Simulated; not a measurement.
## The hydrogen on a lattice site H_O in CaO (Fm-3m) at charge −1

Wanted: the geometry of H_O at charge −1 in CaO (Fm-3m), and the states that it brings. We take a cell of 54 host atoms with 1 O taken out and 1 H put in.

Method: plane-wave PAW DFT, r2SCAN; relaxation and single points of a defect supercell at fixed charge in a uniform background.

**1. The structure**

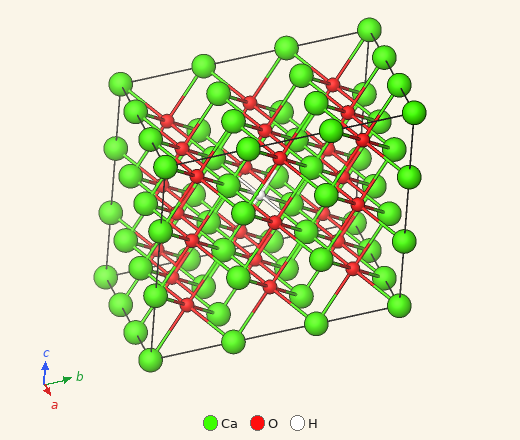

The starting structure, seen slightly off an axis (calcium green, oxygen red, hydrogen white). Bonds to atoms that aren't drawn are left out. Some periodic images of atoms are drawn too.

The cell holds 54 atoms: 27 Ca, 26 O and 1 H. Cell: a = 10.173 Å, b = 10.173 Å, c = 10.173 Å, α = 60.0°, β = 60.0°, γ = 60.0°. It derives from CaO (space group Fm-3m). Nearest the centre at fractional (0.500, 0.500, 0.500): H28 at 0.00 Å, Ca51 at 2.40 Å, Ca47 at 2.40 Å, Ca35 at 2.40 Å, Ca45 at 2.40 Å, Ca29 at 2.40 Å, Ca33 at 2.40 Å, O22 at 3.39 Å. The cell carries charge −1.

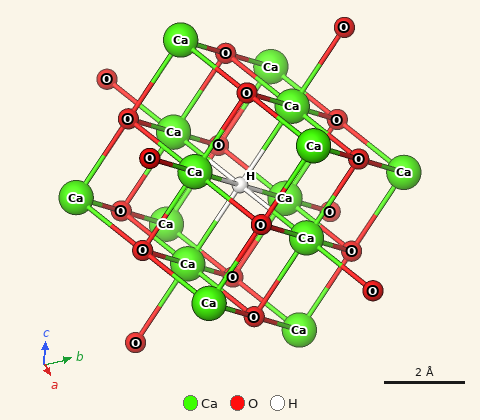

The atoms within 5 Å of the centre.

The host's dielectric constants go in as inputs: 3.85 for the electrons alone, 16.67 with the ions, computed on the host (DFPT, PBEsol, on the r2SCAN cell), and a cell off the functional's own equilibrium shifts the ionic part.

The cell's shortest repeat is 10.2 Å.

**2. Geometry, r2SCAN**

Random displacements of about 0.05 Å break the site symmetry at the start, so that the relaxation can reach a distorted minimum if there is one. Forces are taken at one point at (¼, ¼, ¼). The cell holds 1 electron more than the neutral one, with a uniform background that keeps it neutral on the whole.

File qm1.relax/input.yaml:

```yaml
crystal:
  lattice:
    - [0.0, 7.19307716, 7.19307716]
    - [7.19307716, 0.0, 7.19307716]
    - [7.19307716, 7.19307716, 0.0]
  atoms:
    - { symbol: Ca, position: [0.0, 0.0, 0.0] }
    - { symbol: O, position: [0.16666667, 0.16666667, 0.16666667] }
    - { symbol: Ca, position: [0.0, 0.0, 0.33333333] }
    - { symbol: O, position: [0.16666667, 0.16666667, 0.5] }
    - { symbol: Ca, position: [0.0, 0.0, 0.66666667] }
    - { symbol: O, position: [0.16666667, 0.16666667, 0.83333333] }
    - { symbol: Ca, position: [0.0, 0.33333333, 0.0] }
    - { symbol: O, position: [0.16666667, 0.5, 0.16666667] }
    - { symbol: Ca, position: [0.0, 0.33333333, 0.33333333] }
    - { symbol: O, position: [0.16666667, 0.5, 0.5] }
    - { symbol: Ca, position: [0.0, 0.33333333, 0.66666667] }
    - { symbol: O, position: [0.16666667, 0.5, 0.83333333] }
    - { symbol: Ca, position: [0.0, 0.66666667, 0.0] }
    - { symbol: O, position: [0.16666667, 0.83333333, 0.16666667] }
    - { symbol: Ca, position: [0.0, 0.66666667, 0.33333333] }
    - { symbol: O, position: [0.16666667, 0.83333333, 0.5] }
    - { symbol: Ca, position: [0.0, 0.66666667, 0.66666667] }
    - { symbol: O, position: [0.16666667, 0.83333333, 0.83333333] }
    - { symbol: Ca, position: [0.33333333, 0.0, 0.0] }
    - { symbol: O, position: [0.5, 0.16666667, 0.16666667] }
    - { symbol: Ca, position: [0.33333333, 0.0, 0.33333333] }
    - { symbol: O, position: [0.5, 0.16666667, 0.5] }
    - { symbol: Ca, position: [0.33333333, 0.0, 0.66666667] }
    - { symbol: O, position: [0.5, 0.16666667, 0.83333333] }
    - { symbol: Ca, position: [0.33333333, 0.33333333, 0.0] }
    - { symbol: O, position: [0.5, 0.5, 0.16666667] }
    - { symbol: Ca, position: [0.33333333, 0.33333333, 0.33333333] }
    - { symbol: H, position: [0.5, 0.5, 0.5] }
    - { symbol: Ca, position: [0.33333333, 0.33333333, 0.66666667] }
    - { symbol: O, position: [0.5, 0.5, 0.83333333] }
    - { symbol: Ca, position: [0.33333333, 0.66666667, 0.0] }
    - { symbol: O, position: [0.5, 0.83333333, 0.16666667] }
    - { symbol: Ca, position: [0.33333333, 0.66666667, 0.33333333] }
    - { symbol: O, position: [0.5, 0.83333333, 0.5] }
    - { symbol: Ca, position: [0.33333333, 0.66666667, 0.66666667] }
    - { symbol: O, position: [0.5, 0.83333333, 0.83333333] }
    - { symbol: Ca, position: [0.66666667, 0.0, 0.0] }
    - { symbol: O, position: [0.83333333, 0.16666667, 0.16666667] }
    - { symbol: Ca, position: [0.66666667, 0.0, 0.33333333] }
    - { symbol: O, position: [0.83333333, 0.16666667, 0.5] }
    - { symbol: Ca, position: [0.66666667, 0.0, 0.66666667] }
    - { symbol: O, position: [0.83333333, 0.16666667, 0.83333333] }
    - { symbol: Ca, position: [0.66666667, 0.33333333, 0.0] }
    - { symbol: O, position: [0.83333333, 0.5, 0.16666667] }
    - { symbol: Ca, position: [0.66666667, 0.33333333, 0.33333333] }
    - { symbol: O, position: [0.83333333, 0.5, 0.5] }
    - { symbol: Ca, position: [0.66666667, 0.33333333, 0.66666667] }
    - { symbol: O, position: [0.83333333, 0.5, 0.83333333] }
    - { symbol: Ca, position: [0.66666667, 0.66666667, 0.0] }
    - { symbol: O, position: [0.83333333, 0.83333333, 0.16666667] }
    - { symbol: Ca, position: [0.66666667, 0.66666667, 0.33333333] }
    - { symbol: O, position: [0.83333333, 0.83333333, 0.5] }
    - { symbol: Ca, position: [0.66666667, 0.66666667, 0.66666667] }
    - { symbol: O, position: [0.83333333, 0.83333333, 0.83333333] }
  host:
    repeats: [3, 3, 3]
    atoms:
      - { symbol: Ca, position: [0.0, 0.0, 0.0] }
      - { symbol: O, position: [0.5, 0.5, 0.5] }
total_charge: -1
basis:
  ecutwfc: 500
  xc_grid: 2
hamiltonian:
  xc: r2scan
  pseudopotentials: { kind: paw, paw: { folder: soft_1 } }
kpoints:
  mp_grid: { grid: [1, 1, 1], shift: [0.25, 0.25, 0.25] }
scf:
  occupations: { method: fixed }
  max_iter: 100
output:
  forces: true
  charged_corrections:
    epsilon: 3.85
    static_epsilon: 16.67
    defect_position: [0.5, 0.5, 0.5]
relax:
  f_tol: 0.02
  max_steps: 80
  random_displacement: { amplitude: 0.05, seed: 1964 }
checkpoint:
  write: "../qm1.relax.run"
  compress: false
  write_wavefunctions: true
  write_every: 100000
```

Launch:

```console
$ dft run input.yaml --threads 4 --pin off --max-ram 15073MiB --backend cpu --events-out ev --progress --plain --runs-dir out
```

Numbers of over 12 decimals in the logs are rounded to 6 here.

Log:

```text
[... repeated set-up lines and file paths are left out, and long positions are rounded to six places ...]
Engine: dft, aarch64-unknown-linux-gnu
Pseudopotentials: kind: paw
Pseudopotential: Ca, paw, valence charge 10, recommended cutoff 500 eV (meta_gga), soft_1/Ca.paw
Pseudopotential: O, paw, valence charge 6, recommended cutoff 500 eV (meta_gga), soft_1/O.paw
Pseudopotential: H, paw, valence charge 1, recommended cutoff 500 eV (meta_gga), soft_1/H.paw
Functional definition: r2SCAN
  parameter k0 = 0.174
  parameter k1 = 0.065
  parameter a1 = 4.9479
  exchange = r2scan_x(k0 = k0, k1 = k1, a1 = a1)
  correlation = r2scan_c
Crystal: 54 atoms, lattice volume = 744.345 Å³
Basis set: ecut = 500 eV, 18883 PW (Γ), exchange–correlation on 150×150×150 points (8 copies of the dense FFT grid, shifted against one another)
Bands: 268, of which v1, the nominal top of the filled ones, is band 214 counted from 1 (213 counted from 0)
Symmetry: 1 space group operations
k-points: 1
Non-local potential: Ca, projectors of the file, l = 0: 3, l = 1: 2, l = 2: 2
Non-local potential: O, projectors of the file, l = 0: 2, l = 1: 2, l = 2: 1
Non-local potential: H, projectors of the file, l = 0: 2, l = 1: 1
PAW form: soft (Blöchl's): semilocal exchange-correlation on the pseudo side does not see the compensation charge
PAW frozen core: Ca, regenerated for the run's functional (the file was generated under x = pbe(κ = 0.804, μ = 0.219515), c = pbe(β = 0.066725))
PAW frozen core: O, regenerated for the run's functional (the file was generated under x = pbe(κ = 0.804, μ = 0.219515), c = pbe(β = 0.066725))
PAW one-centre angular grid: Ca, 302 points (default); XC on 160 Gauss nodes
PAW one-centre angular grid: O, 302 points (default); XC on 160 Gauss nodes
PAW one-centre angular grid: H, 302 points (default); XC on 160 Gauss nodes
Initial density: superposition of atomic densities (chi_scale 0.1, normalization cell, long waves kept (reshape's long-wave potential 0.31 eV rms))
Initial wavefunctions: pseudopotential atomic-orbital guess
Functional: x = r2scan, c = r2scan; τ floored in thin density (d = 2e-4 eV/Å³)
SCF iter   1: F=—  HF=-64077.128019 eV  |F-HF|=—  |Δ(HF+E_count)|=         —  Δρ=9.49e-2  dr2=6.66e1  dr2_τ=1.31e0  ethr=3.10e-3  ⟨swp⟩=9.0  Hψ=1424  notcnv=0  defer=52
preconditioner: auto → Resta (q_TF=auto, 2.488 Å⁻¹)  ε∞=3.1  [insulator: Δε(μ)=0.123 eV  Ē_g=18.299 eV  n_scr=180 (ndim 8)  ℏωp=26.3 eV  f_vac=0.000  ε∞_Penn≈3.1]
SCF iter   2: F=—  HF=-64070.101551 eV  |F-HF|=—  |Δ(HF+E_count)|=    7.03e0  Δρ=3.89e-2  dr2=1.22e1  dr2_τ=2.14e0  ethr=3.10e-3  ⟨swp⟩=6.0  Hψ=519  notcnv=0  defer=54
SCF iter   3: F=—  HF=-64069.442858 eV  |F-HF|=—  |Δ(HF+E_count)|=   6.59e-1  Δρ=1.81e-2  dr2=2.59e0  dr2_τ=1.41e-1  ethr=2.85e-3  ⟨swp⟩=3.0  Hψ=361  notcnv=0  defer=52
SCF iter   4: F=—  HF=-64070.517646 eV  |F-HF|=—  |Δ(HF+E_count)|=    1.07e0  Δρ=4.44e-3  dr2=2.83e-1  dr2_τ=1.42e-2  ethr=6.05e-4  ⟨swp⟩=5.0  Hψ=508  notcnv=0  defer=52
SCF iter   5: F=—  HF=-64070.527185 eV  |F-HF|=—  |Δ(HF+E_count)|=   9.54e-3  Δρ=2.30e-3  dr2=5.18e-2  dr2_τ=4.27e-3  ethr=6.62e-5  ⟨swp⟩=6.0  Hψ=312  notcnv=0  defer=52
SCF iter   6: F=—  HF=-64070.523690 eV  |F-HF|=—  |Δ(HF+E_count)|=   3.50e-3  Δρ=4.86e-4  dr2=1.63e-3  dr2_τ=2.01e-4  ethr=1.21e-5  ⟨swp⟩=4.0  Hψ=373  notcnv=0  defer=52
SCF iter   7: F=—  HF=-64070.526194 eV  |F-HF|=—  |Δ(HF+E_count)|=   2.50e-3  Δρ=2.68e-4  dr2=5.07e-4  dr2_τ=5.45e-5  ethr=3.82e-7  ⟨swp⟩=4.0  Hψ=330  notcnv=0  defer=52
SCF iter   8: F=—  HF=-64070.526296 eV  |F-HF|=—  |Δ(HF+E_count)|=   1.02e-4  Δρ=7.56e-5  dr2=3.46e-5  dr2_τ=4.76e-6  ethr=1.19e-7  ⟨swp⟩=2.0  Hψ=326  notcnv=0  defer=52
SCF iter   9: F=-64070.526304 eV  HF=-64070.526304 eV  |F-HF|=3.22e-7  |Δ(HF+E_count)|=   7.92e-6  Δρ=2.03e-5  dr2=2.93e-6  dr2_τ=3.26e-7  ethr=2.34e-9  ⟨swp⟩=9.0  Hψ=785  notcnv=0
SCF 1 converged in 9 iterations: F = -64070.526304 eV  dr2 = 2.93e-6
  greatest PAW one-centre occupation: 0.995 electrons in one spin orbital (limit 2), on the Ca atom at site 26 (counted from 0), in its partial waves of l = 0
relax step   1: F+E_penalty+E_count = -64070.52630363 eV  Δ(F+E_penalty+E_count) = +0.000e0 eV  max|allowed force component| = 1.352e0 eV/Å  Δτ_max = 0.0000 Å  (9 SCF iters, dr2 threshold 1.00e-5 eV, accepted)
[... the SCF cycles and remarks between the steps are left out from here to the last step ...]
relax step   2: F+E_penalty+E_count = -64071.12888750 eV  Δ(F+E_penalty+E_count) = -6.026e-1 eV  max|allowed force component| = 7.480e-1 eV/Å  Δτ_max = 0.1949 Å  (7 SCF iters, dr2 threshold 1.00e-4 eV, accepted)
relax step   3: F+E_penalty+E_count = -64071.35902610 eV  Δ(F+E_penalty+E_count) = -2.301e-1 eV  max|allowed force component| = 9.282e-2 eV/Å  Δτ_max = 0.0735 Å  (6 SCF iters, dr2 threshold 3.50e-5 eV, accepted)
relax step   4: F+E_penalty+E_count = -64071.34798178 eV  Δ(F+E_penalty+E_count) = +1.104e-2 eV  max|allowed force component| = 1.668e-1 eV/Å  Δτ_max = 0.0408 Å  (8 SCF iters, dr2 threshold 5.38e-7 eV, rejected (line search))
relax step   5: F+E_penalty+E_count = -64071.36902924 eV  Δ(F+E_penalty+E_count) = -1.000e-2 eV  max|allowed force component| = 2.241e-2 eV/Å  Δτ_max = 0.0199 Å  (8 SCF iters, accepted)
relax step   6: F+E_penalty+E_count = -64071.36982650 eV  Δ(F+E_penalty+E_count) = -7.973e-4 eV  max|allowed force component| = 2.105e-2 eV/Å  Δτ_max = 0.0054 Å  (6 SCF iters, accepted)
relax step   7: F+E_penalty+E_count = -64071.37046991 eV  Δ(F+E_penalty+E_count) = -6.434e-4 eV  max|allowed force component| = 2.777e-2 eV/Å  Δτ_max = 0.0105 Å  (7 SCF iters, accepted)
relax step   8: F+E_penalty+E_count = -64071.37116737 eV  Δ(F+E_penalty+E_count) = -6.975e-4 eV  max|allowed force component| = 1.157e-2 eV/Å  Δτ_max = 0.0034 Å  (5 SCF iters, dr2 threshold 6.80e-7 eV, accepted)
iter 1 solved again at ethr=1.93e-11 eV; its pass at ethr=3.10e-3 eV (dr2=8.26e-8 eV) is discarded
SCF iter   1: F=—  HF=-64071.371167 eV  |F-HF|=—  |Δ(HF+E_count)|=         —  Δρ=3.32e-6  dr2=8.30e-8  dr2_τ=1.45e-8  ethr=1.93e-11  ⟨swp⟩=1.0  Hψ=651  notcnv=0  defer=46
SCF iter   2: F=-64071.371167 eV  HF=-64071.371167 eV  |F-HF|=7.84e-9  |Δ(HF+E_count)|=   1.20e-8  Δρ=1.98e-6  dr2=2.94e-8  dr2_τ=1.86e-9  ethr=1.93e-11  ⟨swp⟩=3.0  Hψ=566  notcnv=0
SCF 9 converged in 2 iterations: F = -64071.371167 eV  dr2 = 2.94e-8
relax step   9: F+E_penalty+E_count = -64071.37116738 eV  Δ(F+E_penalty+E_count) = -1.750e-8 eV  max|allowed force component| = 1.151e-2 eV/Å  Δτ_max = 0.0000 Å  (2 SCF iters, accepted)
NSCF: frozen V_eff on 1 k-points
the band table was solved once a step of the walk had ended and its energy, with any forces and stress, was formed, with the checks that follow a solve (1224 applications of the Hamiltonian). They found nothing against the state; [...]
iter 1 solved again at ethr=6.85e-12 eV; its pass at ethr=3.10e-3 eV (dr2=2.93e-8 eV) is discarded
SCF iter   1: F=—  HF=-64071.371167 eV  |F-HF|=—  |Δ(HF+E_count)|=         —  Δρ=1.98e-6  dr2=2.94e-8  dr2_τ=1.86e-9  ethr=6.85e-12  ⟨swp⟩=1.0  Hψ=747  notcnv=0
SCF iter   2: F=-64071.371167 eV  HF=-64071.371167 eV  |F-HF|=3.91e-9  |Δ(HF+E_count)|=   6.85e-9  Δρ=1.23e-6  dr2=1.21e-8  dr2_τ=6.82e-10  ethr=6.85e-12  ⟨swp⟩=3.0  Hψ=487  notcnv=0
SCF 10 converged in 2 iterations: F = -64071.371167 eV  dr2 = 1.21e-8
NSCF: frozen V_eff on 1 k-points
the band table was solved once a step of the walk had ended and its energy, with any forces and stress, was formed, with the checks that follow a solve (867 applications of the Hamiltonian). They found nothing against the state; [...]
SCF converged after 2 iterations
Free energy (F): -64071.371167 eV
Harris-Foulkes:  -64071.371167 eV  (|F-HF|=3.91e-9)
Internal energy: -64071.371167 eV  (E = F + TS)
E sigma→0 (E₀):  -64071.371167 eV
Fermi energy:    11.978669 eV
--- Per-component energies (eV) ---
  E_band       = -3055.853874
  E_kinetic    = 11391.024781
  E_local      = -24131.414561  (includes V_loc(G=0)·N_el)
  E_nonlocal   = 3766.634206
  E_hartree    = 8059.725798
  E_xc         = -5350.975779
  E_vxc        = -7617.687671  (∫ρ·V_xc dr)
  E_paw        = -27804.681817  (= ΣΔE_a)
  E_vpaw       = -3050.600917  (= ΣTr[D̂ρ^β])
  E_aug_tail   = 0.006848  (compensation charges beyond the density's cutoff)
  E_vtau       = 466.731746  (kinetic-family band-sum trace: ∫τ·v_τ [+ j·A + Jᵃ·Aᵃ] dr)
  E_ewald      = -29994.902203
  E_core_change = -6.788439  (= ΣΔE_core)
  E_smearing   = -0.000000  (= −TS)
  E_closure    = -0.000000  (closes the sum)
  E_deformation_potential = -19.228281  (in the stress; not in F)
  Σ components = -64071.371167   (vs F -64071.371167, Δ=0.00e0)
--- Forces (eV/Å), atoms counted from 1 ---
  atom   1  Ca     0.00017207    -0.00347925     0.00268063
  atom   2  O     -0.00165319     0.00014422    -0.00185400
  [... 9 atoms left out ...]
  atom  12  O     -0.00262656    -0.00305605     0.00335629
  [... 15 atoms left out ...]
  atom  28  H      0.00117728    -0.00145851    -0.00020816
  atom  29  Ca    -0.00085628     0.00180245    -0.00701118
  atom  30  O     -0.00877027    -0.00451011     0.00132912
  [... 1 atom left out ...]
  atom  32  O      0.00907405    -0.00169337     0.00496353
  atom  33  Ca    -0.00235105     0.00412550    -0.00015198
  [... 1 atom left out ...]
  atom  35  Ca    -0.00098167    -0.00004879    -0.00354907
  [... 9 atoms left out ...]
  atom  45  Ca    -0.00218990     0.00094597     0.00007359
  [... 1 atom left out ...]
  atom  47  Ca     0.00322673     0.00451639     0.00153365
  [... 3 atoms left out ...]
  atom  51  Ca    -0.00151753    -0.00115589     0.00138930
  [... 3 atoms left out ...]
  max |Σ_I F_I| component: 3.81e-2 eV/Å
--- Charged-cell corrections in eV (Makov–Payne, q = -1.000 e, ε = 16.670) ---
  F (periodic)     = -64071.371167  (uncorrected; the corrections below are reported, never added to it)
  E_corr1          = +0.137647  (monopole, q²α_M/2εL)
  F Makov-Payne    = -64071.233520  (F + E_corr1; no measured alignment; for a localised charge, not one spread in a band: unchecked)
  no potential alignment in this run, which stands beside a crystal: run the host's input off dft write-host-input, and read the two finished runs by dft place-levels (neither reads a slab, a wire or a sheet, whose cell leaves a vacuum)
--- Band table (eV) ---
  k-point 0: bands = ["-31.6766", "-31.6503", "-31.6458", "-31.6445", [... 260 left out ...] "15.7802", "15.7957", "15.7957", "15.8494"]
--- Relaxed structure (9 steps of the walk, 8 accepted, 0 SCFs on fresh bases) ---
  F+E_penalty+E_count = -64071.37116738 eV   max|allowed force component| = 1.151e-2 eV/Å
  atoms:
    - { symbol: Ca, position: [-0.000227, -0.000203, 0.000605] }
    - { symbol: O, position: [0.166599, 0.167220, 0.167273] }
    [... 9 atoms left out ...]
    - { symbol: O, position: [0.169198, 0.499875, 0.831195] }
    [... 15 atoms left out ...]
    - { symbol: H, position: [0.499931, 0.499680, 0.500571] }
    - { symbol: Ca, position: [0.327239, 0.327570, 0.671855] }
    - { symbol: O, position: [0.499533, 0.500070, 0.833442] }
    [... 1 atom left out ...]
    - { symbol: O, position: [0.499843, 0.830147, 0.170018] }
    - { symbol: Ca, position: [0.326942, 0.671850, 0.327664] }
    [... 1 atom left out ...]
    - { symbol: Ca, position: [0.328102, 0.672634, 0.673137] }
    [... 9 atoms left out ...]
    - { symbol: Ca, position: [0.671244, 0.327458, 0.327855] }
    [... 1 atom left out ...]
    - { symbol: Ca, position: [0.672251, 0.328485, 0.672981] }
    [... 3 atoms left out ...]
    - { symbol: Ca, position: [0.672401, 0.672564, 0.328834] }
    [... 3 atoms left out ...]
```

It took 2.3 min on 4 threads of Arm Neoverse V1, shared host; peak memory 1.9 GiB.

Relaxation path:

| step | energy less that of the first step (eV) | largest force component (eV/Å) |
| --- | --- | --- |
| 1 | 0.0000 | 1.3519 |
| 2 | -0.6026 | 0.7480 |
| 3 | -0.8327 | 0.0928 |
| 4 | -0.8217 | 0.1668 |
| 5 | -0.8427 | 0.0224 |
| 6 | -0.8435 | 0.0210 |
| 7 | -0.8442 | 0.0278 |
| 8 | -0.8449 | 0.0116 |
| 9 | -0.8449 | 0.0115 |

Relaxation step 4 was tried and not accepted.

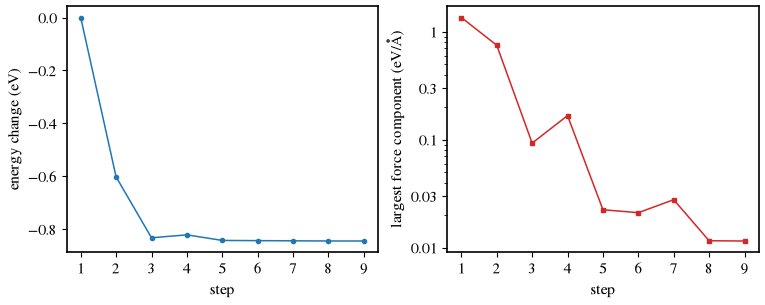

Energy and largest force along the relaxation.

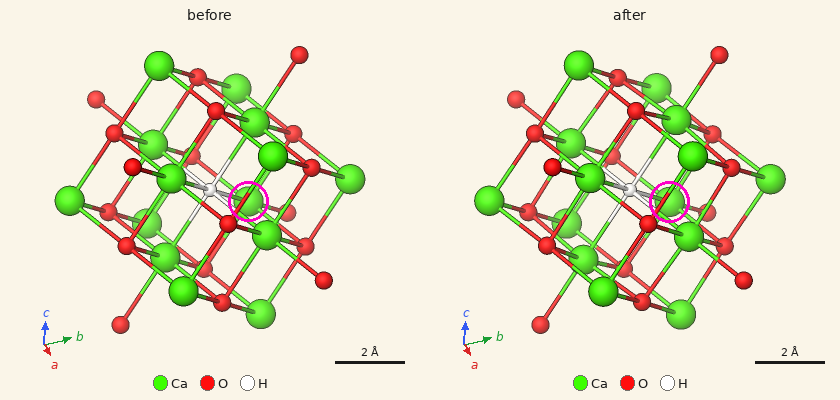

Before and after: the atoms that start within 5 Å of the centre. Ca33, which moves most, is ringed if it is among them.

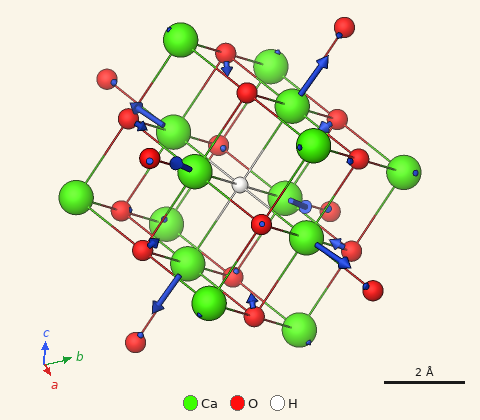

Displacements in the relaxation from the typed sites near the centre, exaggerated, the mean shift taken out; the longest in the cell stands for 0.09 Å.

The atoms that moved most (Å, from the sites as typed, ahead of the random displacement, the mean shift of all atoms taken out):

| atom | dx | dy | dz | length |
| --- | --- | --- | --- | --- |
| Ca33 | -0.007 | -0.088 | -0.007 | 0.089 |
| Ca35 | 0.086 | 0.008 | 0.007 | 0.087 |
| Ca51 | 0.007 | 0.008 | 0.086 | 0.086 |
| Ca45 | -0.085 | -0.008 | -0.007 | 0.086 |
| Ca47 | 0.007 | 0.084 | 0.007 | 0.085 |
| Ca29 | -0.007 | -0.008 | -0.083 | 0.084 |
| O16 | -0.022 | 0.022 | -0.001 | 0.031 |
| O32 | -0.002 | 0.022 | -0.022 | 0.031 |

The largest force component ends at 0.0115 eV/Å, within the tolerance of 0.02 eV/Å. The energy fell by 0.84 eV, counted from the randomly displaced start.

Neighbours of H28 at the end:

| atom | distance (Å) |
| --- | --- |
| Ca47 | 2.480 |
| Ca29 | 2.480 |
| Ca45 | 2.481 |
| Ca51 | 2.484 |
| Ca35 | 2.485 |
| Ca33 | 2.488 |
| O16 | 3.362 |
| O32 | 3.362 |
| O40 | 3.362 |
| O44 | 3.363 |
| O24 | 3.363 |
| O12 | 3.364 |
| O34 | 3.381 |
| O10 | 3.384 |
| O22 | 3.384 |
| O26 | 3.384 |

(Continued in part 2 of 2.)

[Logs are printed without paths, hosts, clocks, repeated set-up lines and the standing remarks that a program may print on its own settings, such as how far it seeks lower states.]

[Hosts, paths, dates, database ids (printed as entryN), source tags and the programs' standing remarks are cut or masked in the printed files.]

[A defect's name tells the site on which it was built; relaxed atoms can leave that site.]

[For some hosts the program warned that the k-mesh of the response run may be too coarse for force constants and the static dielectric constant; such warnings are not shown here.]
